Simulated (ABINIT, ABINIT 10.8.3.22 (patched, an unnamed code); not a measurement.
# LiH (Fm-3m): G0W0 on several meshes in ABINIT

How does the mesh move the gap of LiH (Fm-3m)?

Main program and level: ABINIT 10.8.3.22 (patched build); PBE and many-body steps on it, plane waves.

The database entry behind the starting cell differs from later determinations by our own check (the deuteride, about 0.2 % short), so it need not match the best structure at ambient conditions.

### 1. The structure

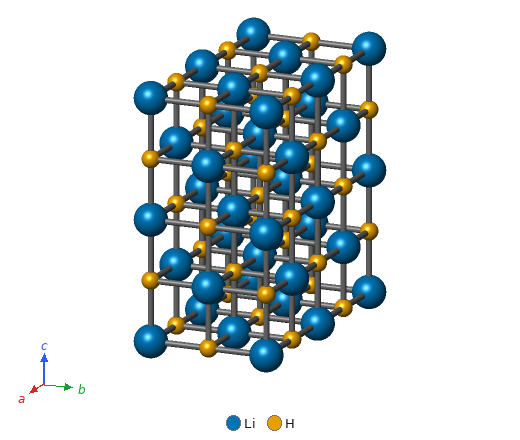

The cell as given, slightly off an axis (lithium blue, hydrogen orange). 2×1×2 cells are drawn. This picture shows the conventional cell, with its axes. Some periodic images of atoms are drawn too.

The cell and positions come from the Crystallography Open Database and are kept as given unless a step says otherwise.

### 2. Empty states on the mesh, 6×6×6 mesh, 120 bands

This step: ABINIT 10.8.3.22 (patched build); DFT, PBE, plane waves, norm-conserving pseudopotentials.

The sums over transitions need many empty states on a uniform mesh; this step solves for them.

Contents of run.abi:

```
acell 3*1.0 Angstrom
rprim 
  0.000000000000 2.036750000000 2.036750000000
  2.036750000000 -0.000000000000 2.036750000000
  2.036750000000 2.036750000000 -0.000000000000
ntypat 2
znucl 3 1
natom 2
typat 1 2
xred 
  0.000000000000 0.000000000000 0.000000000000
  0.500000000000 0.500000000000 0.500000000000
pp_dirpath "pseudos"
pseudos "Li.upf, H.upf"
ecut 33
ngkpt 6 6 6
nshiftk 1
shiftk 0 0 0
kptopt 1
chksymbreak 0
iscf -2
irdden 1
istwfk *1
nband 120
nbdbuf 10
tolwfr 1e-09
nstep 60
prtvol 0
indata_prefix "in"
outdata_prefix "out"
tmpdata_prefix "tmp"
```

Command:

```console
$ abinit run.abi > log
```

Numbers of over 12 decimals in the logs are rounded to 6 here.

The program printed:

```text
.Version 10.8.3.22 of ABINIT. v10.8.2 released Aug 2026.

 Symmetries : space group Fm -3 m (#225); Bravais cF (face-center cubic)
[... echo of the input left out ...]
== DATASET  1 ==================================================================
-   mpi_nproc: 1, omp_nthreads: -1 (-1 if OMP is not activated)

--- !DatasetInfo
iteration_state: {dtset: 1, }
dimensions: {natom: 2, nkpt: 16, mband: 120, nsppol: 1, nspinor: 1, nspden: 1, mpw: 1056, }
cutoff_energies: {ecut:  33.0, pawecutdg:  -1.0, }
[...]
6.41402    6.41402    6.41402    6.42799    6.42799    6.44372    6.44372    6.44372
   6.45425    7.31056    7.52815    7.52833    7.53046    7.62600    7.62881    7.65710
 prteigrs : prtvol=0 or 1, do not print more k-points.

== END DATASET(S) ==============================================================
================================================================================

 -outvars: echo values of variables after computation  --------
            nband         120
             nkpt          16
          spgroup         225
 [... the other variables as echoed above ...]

 Calculation completed.
```

Run time: 38 s. Hardware: 1 MPI rank of Arm Neoverse V1, shared host; peak memory 0.08 GiB.

Numbers from this step:

| Item | Value |
| --- | --- |
| gap | 3.022 eV |
| k of the valence top | 0.5, 0.5, 0 |
| k of the conduction bottom | 0.5, 0.5, 0 |
| least direct gap | 3.022 eV |
| k points computed | 16 |
| lowest point of the top converged band, above the valence top | 175.6906 eV |

On this mesh the gap is 3.022 eV.

The density comes from a self-consistent run that is not shown.

### 3. Screening, 6×6×6 mesh, 46 bands, screening to 141.5 eV

The RPA dielectric matrix is built and inverted for each q.

This step: RPA screening on PBE, plane waves, norm-conserving pseudopotentials.

Changes to run.abi since step 2:

```diff
@@ -20,10 +20,11 @@
 chksymbreak 0
-iscf -2
-irdden 1
 istwfk *1
-nband 120
-nbdbuf 10
-tolwfr 1e-09
-nstep 60
-prtvol 0
+occopt 1
+irdwfk 1
+optdriver 3
+nband 46
+ecuteps 5.2
+inclvkb 2
+awtr 1
+symchi 1
 indata_prefix "in"
```

Command:

```console
$ abinit run.abi > log
```

The program printed:

```text
.Version 10.8.3.22 of ABINIT. v10.8.2 released Aug 2026.

 Symmetries : space group Fm -3 m (#225); Bravais cF (face-center cubic)
[... echo of the input left out ...]
== DATASET  1 ==================================================================
-   mpi_nproc: 1, omp_nthreads: -1 (-1 if OMP is not activated)

--- !DatasetInfo
iteration_state: {dtset: 1, }
dimensions: {natom: 2, nkpt: 16, mband: 46, nsppol: 1, nspinor: 1, nspden: 1, mpw: 1056, }
cutoff_energies: {ecut:  33.0, pawecutdg:  -1.0, }
electrons: {nelect:   4.00000000E+00, charge:   0.00000000E+00, occopt:   1.00000000E+00, tsmear:   1.00000000E-02, }

 SCREENING: Calculation of the susceptibility and dielectric matrices

 Based on a program developped by R.W. Godby, V. Olevano, G. Onida, and L. Reining.
 Incorporated in ABINIT by V. Olevano, G.-M. Rignanese, and M. Torrent.
.Using double precision arithmetic ; gwpc =  8

[... cell and pseudopotentials left out ...]
--------------------------------------------------------------------------------

 ==== K-mesh for the wavefunctions ====
 Number of points in the irreducible wedge :    16
[... list of points left out ...]
 Together with 48 symmetry operations and time-reversal symmetry
 yields   216 points in the full Brillouin Zone.

 ==== Q-mesh for the screening function ====
 Number of points in the irreducible wedge :    16
[... list of points left out ...]
 Together with 48 symmetry operations and time-reversal symmetry
 yields   216 points in the full Brillouin Zone.

 setmesh: FFT mesh size selected  =    20x   20x   20
          total number of points  =         8000

 vcoul_init : cutoff-mode = AUXILIARY_FUNCTION
 q-points for optical limit:   1
     1)      0.000010    0.000020    0.000030

- screening: taking advantage of time-reversal symmetry
- Maximum band index for partially occupied states nbvw = 2
- Remaining bands to be divided among processors   nbcw = 44
- Number of bands treated by each node ~44

 Number of electrons calculated from density =    4.0000; Expected =    4.0000
 average of density, n =  0.035077
 r_s =    1.8951
 omega_plasma =   18.0662 [eV]

 calculating chi0 at frequencies [eV] :
  1    0.000000E+00    0.000000E+00
  2    0.000000E+00    1.806615E+01

--------------------------------------------------------------------------------
  q-point number  1        q = ( 0.000000, 0.000000, 0.000000) [r.l.u.]
--------------------------------------------------------------------------------
[... chi0 elements left out ...]
 For q-point:  0.000010 0.000020 0.000030
  dielectric constant =   4.1837
  dielectric constant without local fields =   4.5871

  Average fulfillment of the sum rule on Im[epsilon] for q-point    1 :     80.79  [%]
[... wings left out ...]
  q-point number  2        q = ( 0.166667, 0.000000, 0.000000) [r.l.u.]
--------------------------------------------------------------------------------
[... chi0 elements left out ...]
  Average fulfillment of the sum rule on Im[epsilon] for q-point    2 :     92.13  [%]

 [... 14 further q-points ...]
```

Elapsed: 14 s, on 1 MPI rank; peak memory 0.16 GiB.

Numbers from this step:

```yaml
eps_infinity_with_local_fields_on_this_mesh_along_the_program_s_q_direction: 4.184
the_same_without_local_fields: 4.587
plasma_frequency: 18.07 eV
plane_waves_in_the_screening_matrix: 59
```

Local fields lower ε∞ by 9 %.

### 4. 6×6×6

The self-energy is evaluated for the states that the input lists, and the levels follow from it, in one-shot runs by the linearised quasiparticle equation.

This step: G0W0 on PBE, plane waves, norm-conserving pseudopotentials.

Changes to run.abi since step 3:

```diff
@@ -23,8 +23,17 @@
 irdwfk 1
-optdriver 3
+optdriver 4
 nband 46
+gwcalctyp 0
+ecutsigx 33
+symsigma 1
+nkptgw 2
+kptgw 
+  0.5000000000 0.5000000000 0.0000000000
+  0.0000000000 0.0000000000 0.0000000000
+bdgw 
+  1 5
+  1 6
 ecuteps 5.2
-inclvkb 2
-awtr 1
-symchi 1
+irdscr 1
+ppmodel 1
 indata_prefix "in"
```

Command:

```console
$ abinit run.abi > log
```

The program printed:

```text
.Version 10.8.3.22 of ABINIT. v10.8.2 released Aug 2026.

 Symmetries : space group Fm -3 m (#225); Bravais cF (face-center cubic)
[... echo of the input left out ...]
== DATASET  1 ==================================================================
-   mpi_nproc: 1, omp_nthreads: -1 (-1 if OMP is not activated)

--- !DatasetInfo
iteration_state: {dtset: 1, }
dimensions: {natom: 2, nkpt: 16, mband: 46, nsppol: 1, nspinor: 1, nspden: 1, mpw: 1056, }
cutoff_energies: {ecut:  33.0, pawecutdg:  -1.0, }
electrons: {nelect:   4.00000000E+00, charge:   0.00000000E+00, occopt:   1.00000000E+00, tsmear:   1.00000000E-02, }

 SIGMA: Calculation of the GW corrections

 Based on a program developped by R.W. Godby, V. Olevano, G. Onida, and L. Reining.
 Incorporated in ABINIT by V. Olevano, G.-M. Rignanese, and M. Torrent.
.Using double precision arithmetic ; gwpc =  8

[... cell and pseudopotentials left out ...]
--------------------------------------------------------------------------------

 ==== K-mesh for the wavefunctions ====
 Number of points in the irreducible wedge :    16
[... list of points left out ...]
 Together with 48 symmetry operations and time-reversal symmetry
 yields   216 points in the full Brillouin Zone.

 ==== Q-mesh for screening function ====
 Number of points in the irreducible wedge :    16
[... list of points left out ...]
 Together with 48 symmetry operations and time-reversal symmetry
 yields   216 points in the full Brillouin Zone.

 vcoul_init : cutoff-mode = AUXILIARY_FUNCTION
 q-points for optical limit:   1
     1)      0.000010    0.000020    0.000030
 setmesh: FFT mesh size selected  =    30x   30x   30
          total number of points  =        27000

 Number of electrons calculated from density =    4.0000; Expected =    4.0000
 average of density, n =  0.035077
 r_s =    1.8951
 omega_plasma =   18.0662 [eV]

 === KS Band Gaps ===
  >>>> For spin  1
   Minimum direct gap =   3.0221 [eV], located at k-point      :   0.5000  0.5000  0.0000
   Fundamental gap    =   3.0221 [eV], Top of valence bands at :   0.5000  0.5000  0.0000
                                       Bottom of conduction at :   0.5000  0.5000  0.0000
 SIGMA fundamental parameters:
 PLASMON POLE MODEL  1
 number of plane-waves for SigmaX                 1037
 number of plane-waves for SigmaC and W             59
 number of plane-waves for wavefunctions          1037
 number of bands                                    46
 number of independent spin polarizations            1
 number of spinorial components                      1
 number of k-points in IBZ                          16
 number of q-points in IBZ                          16
 number of symmetry operations                      48
 number of k-points in BZ                          216
 number of q-points in BZ                          216
 number of frequencies for dSigma/dE                 9
 frequency step for dSigma/dE [eV]                0.25
 number of omega for Sigma on real axis              0
 max omega for Sigma on real axis  [eV]           0.00
 zcut for avoiding poles [eV]                     0.10

 EPSILON^-1 parameters (SCR file):
 dimension of the eps^-1 matrix on file             59
 dimension of the eps^-1 matrix used                59
 number of plane-waves for wavefunctions          1037
 number of bands                                    46
 number of q-points in IBZ                          16
 number of frequencies                               2
 number of real frequencies                          1
 number of imag frequencies                          1

 matrix elements of self-energy operator (all in [eV])

 Perturbative Calculation

--- !SelfEnergy_ee
iteration_state: {dtset: 1, }
kpoint     : [   0.500,    0.500,    0.000, ]
spin       : 1
KS_gap     :    3.022
QP_gap     :    4.848
Delta_QP_KS:    1.826
data: !SigmaeeData |
     Band     E0 <VxcDFT>   SigX SigC(E0)      Z dSigC/dE  Sig(E)    E-E0       E
        1 -44.599 -25.708 -39.768   5.171   0.786  -0.272 -32.698  -6.990 -51.588
        2  -0.348 -11.307 -14.604   1.635   0.771  -0.296 -12.589  -1.282  -1.630
        3   2.674  -7.646  -3.654  -3.320   0.810  -0.235  -7.102   0.545   3.219
        4  10.239  -8.235  -2.665  -4.483   0.778  -0.285  -7.389   0.846  11.085
        5  10.239  -8.235  -2.665  -4.483   0.778  -0.285  -7.389   0.846  11.085

--- !SelfEnergy_ee
iteration_state: {dtset: 1, }
kpoint     : [   0.000,    0.000,    0.000, ]
spin       : 1
KS_gap     :   20.729
QP_gap     :   22.942
Delta_QP_KS:    2.213
data: !SigmaeeData |
     Band     E0 <VxcDFT>   SigX SigC(E0)      Z dSigC/dE  Sig(E)    E-E0       E
        1 -44.649 -25.626 -39.706   5.175   0.778  -0.285 -32.558  -6.933 -51.582
        2  -5.602  -9.916 -15.613   3.467   0.713  -0.403 -11.505  -1.589  -7.191
        3  15.128 -11.719  -4.658  -6.119   0.663  -0.509 -11.095   0.624  15.752
        4  17.057  -8.963  -2.437  -5.381   0.699  -0.431  -8.163   0.800  17.857
        5  17.057  -8.963  -2.437  -5.381   0.699  -0.431  -8.163   0.800  17.857
        6  17.057  -8.963  -2.437  -5.381   0.699  -0.431  -8.163   0.800  17.857

== END DATASET(S) ==============================================================
================================================================================

 -outvars: echo values of variables after computation  --------
           etotal      0.0000000000E+00
            nband          46
             nkpt          16
          spgroup         225
 [... the other variables as echoed above ...]

 Calculation completed.
```

It took 4.2 s on 1 MPI rank; peak memory 0.17 GiB.

This step gave:

* G0W0 gap on the points computed: 4.849 eV
* starting gap on the mesh: 3.022 eV
* k of the valence top: 0.5, 0.5, 0
* k of the conduction bottom: 0.5, 0.5, 0
* Z at the valence top: 0.771
* Z at the conduction bottom: 0.81
* least direct G0W0 gap on the computed points: 4.849 eV

The gap on the mesh goes from 3.02 eV to 4.85 eV, a correction of +1.83 eV.

### 5. Empty states on the mesh, 4×4×4 mesh, 50 bands

This step: DFT, PBE, plane waves, norm-conserving pseudopotentials.

Changes to run.abi since step 4:

```diff
@@ -15,3 +15,3 @@
 ecut 33
-ngkpt 6 6 6
+ngkpt 4 4 4
 nshiftk 1
@@ -20,20 +20,10 @@
 chksymbreak 0
+iscf -2
+irdden 1
 istwfk *1
-occopt 1
-irdwfk 1
-optdriver 4
-nband 46
-gwcalctyp 0
-ecutsigx 33
-symsigma 1
-nkptgw 2
-kptgw 
-  0.5000000000 0.5000000000 0.0000000000
-  0.0000000000 0.0000000000 0.0000000000
-bdgw 
-  1 5
-  1 6
-ecuteps 5.2
-irdscr 1
-ppmodel 1
+nband 50
+nbdbuf 4
+tolwfr 1e-09
+nstep 60
+prtvol 0
 indata_prefix "in"
```

Command:

```console
$ abinit run.abi > log
```

The program printed:

```text
.Version 10.8.3.22 of ABINIT. v10.8.2 released Aug 2026.

 Symmetries : space group Fm -3 m (#225); Bravais cF (face-center cubic)
[... echo of the input left out ...]
== DATASET  1 ==================================================================
-   mpi_nproc: 1, omp_nthreads: -1 (-1 if OMP is not activated)

--- !DatasetInfo
iteration_state: {dtset: 1, }
dimensions: {natom: 2, nkpt: 8, mband: 50, nsppol: 1, nspinor: 1, nspden: 1, mpw: 1056, }
cutoff_energies: {ecut:  33.0, pawecutdg:  -1.0, }
[...]
3.23844    3.34822    3.34822    3.34822    3.40550    3.40550    3.40550    3.42833
   3.42833    3.42833    3.44462    3.44462    3.44462    3.46365    3.49435    3.49435
   3.49896    3.50257
 prteigrs : prtvol=0 or 1, do not print more k-points.

== END DATASET(S) ==============================================================
================================================================================

 -outvars: echo values of variables after computation  --------
            nband          50
             nkpt           8
          spgroup         225
 [... the other variables as echoed above ...]

 Calculation completed.
```

Run time: 7.2 s. Hardware: 1 MPI rank; peak memory 0.06 GiB.

This step gave:

```
gap                                                           : 3.022 eV
k of the valence top                                          : 0.5, 0.5, 0
k of the conduction bottom                                    : 0.5, 0.5, 0
least direct gap                                              : 3.022 eV
k points computed                                             : 8
lowest point of the top converged band, above the valence top : 94.5988 eV
```

On this mesh the gap is 3.022 eV.

### 6. Screening, 4×4×4 mesh, 46 bands, screening to 141.5 eV

This step: RPA screening on PBE, plane waves, norm-conserving pseudopotentials.

Changes to run.abi since step 5:

```diff
@@ -20,10 +20,11 @@
 chksymbreak 0
-iscf -2
-irdden 1
 istwfk *1
-nband 50
-nbdbuf 4
-tolwfr 1e-09
-nstep 60
-prtvol 0
+occopt 1
+irdwfk 1
+optdriver 3
+nband 46
+ecuteps 5.2
+inclvkb 2
+awtr 1
+symchi 1
 indata_prefix "in"
```

Command:

```console
$ abinit run.abi > log
```

The program printed:

```text
.Version 10.8.3.22 of ABINIT. v10.8.2 released Aug 2026.

 Symmetries : space group Fm -3 m (#225); Bravais cF (face-center cubic)
[... echo of the input left out ...]
== DATASET  1 ==================================================================
-   mpi_nproc: 1, omp_nthreads: -1 (-1 if OMP is not activated)

--- !DatasetInfo
iteration_state: {dtset: 1, }
dimensions: {natom: 2, nkpt: 8, mband: 46, nsppol: 1, nspinor: 1, nspden: 1, mpw: 1056, }
cutoff_energies: {ecut:  33.0, pawecutdg:  -1.0, }
electrons: {nelect:   4.00000000E+00, charge:   0.00000000E+00, occopt:   1.00000000E+00, tsmear:   1.00000000E-02, }

 SCREENING: Calculation of the susceptibility and dielectric matrices

 Based on a program developped by R.W. Godby, V. Olevano, G. Onida, and L. Reining.
 Incorporated in ABINIT by V. Olevano, G.-M. Rignanese, and M. Torrent.
.Using double precision arithmetic ; gwpc =  8

[... cell and pseudopotentials left out ...]
--------------------------------------------------------------------------------

 ==== K-mesh for the wavefunctions ====
 Number of points in the irreducible wedge :     8
[... list of points left out ...]
 Together with 48 symmetry operations and time-reversal symmetry
 yields    64 points in the full Brillouin Zone.

 ==== Q-mesh for the screening function ====
 Number of points in the irreducible wedge :     8
[... list of points left out ...]
 Together with 48 symmetry operations and time-reversal symmetry
 yields    64 points in the full Brillouin Zone.

 setmesh: FFT mesh size selected  =    20x   20x   20
          total number of points  =         8000

 vcoul_init : cutoff-mode = AUXILIARY_FUNCTION
 q-points for optical limit:   1
     1)      0.000010    0.000020    0.000030

- screening: taking advantage of time-reversal symmetry
- Maximum band index for partially occupied states nbvw = 2
- Remaining bands to be divided among processors   nbcw = 44
- Number of bands treated by each node ~44

 Number of electrons calculated from density =    4.0000; Expected =    4.0000
 average of density, n =  0.035077
 r_s =    1.8951
 omega_plasma =   18.0662 [eV]

 calculating chi0 at frequencies [eV] :
  1    0.000000E+00    0.000000E+00
  2    0.000000E+00    1.806615E+01

--------------------------------------------------------------------------------
  q-point number  1        q = ( 0.000000, 0.000000, 0.000000) [r.l.u.]
--------------------------------------------------------------------------------
[... chi0 elements left out ...]
 For q-point:  0.000010 0.000020 0.000030
  dielectric constant =   5.0953
  dielectric constant without local fields =   5.5692

  Average fulfillment of the sum rule on Im[epsilon] for q-point    1 :     80.54  [%]
[... wings left out ...]
  q-point number  2        q = ( 0.250000, 0.000000, 0.000000) [r.l.u.]
--------------------------------------------------------------------------------
[... chi0 elements left out ...]
  Average fulfillment of the sum rule on Im[epsilon] for q-point    2 :     90.56  [%]

 [... 6 further q-points ...]
```

The job ended after 2.9 s (1 MPI rank; peak memory 0.1 GiB).

This step gave:

- ε∞ with local fields, on this mesh, along the program's q direction: 5.095
- the same without local fields: 5.569
- plasma frequency: 18.07 eV
- plane waves in the screening matrix: 59

(Continued in part 2 of 2.)

[Paths, hosts, dates, memory and timing lines, banners, echoed tables and standing remarks are left out of the program output.]

[Logs are printed without paths, hosts, clocks, repeated set-up lines and the standing remarks that a program may print on its own settings, such as how far it seeks lower states.]

[Runs of the session that timed out or met a known fault of the program may be left out.]

[Hosts, paths, dates, database ids (printed as entryN), source tags and the programs' standing remarks are cut or masked in the printed files.]

[G0W0 gaps are taken among the corrected bands and points alone; a level outside them can change the order at an edge.]

[Where the unnamed code stands beside ABINIT at settings called matched, ABINIT's density can come from a denser mesh and the files from another edition; pairs whose starting gaps differed by over 0.03 eV were left out, so agreement reads better than it is.]
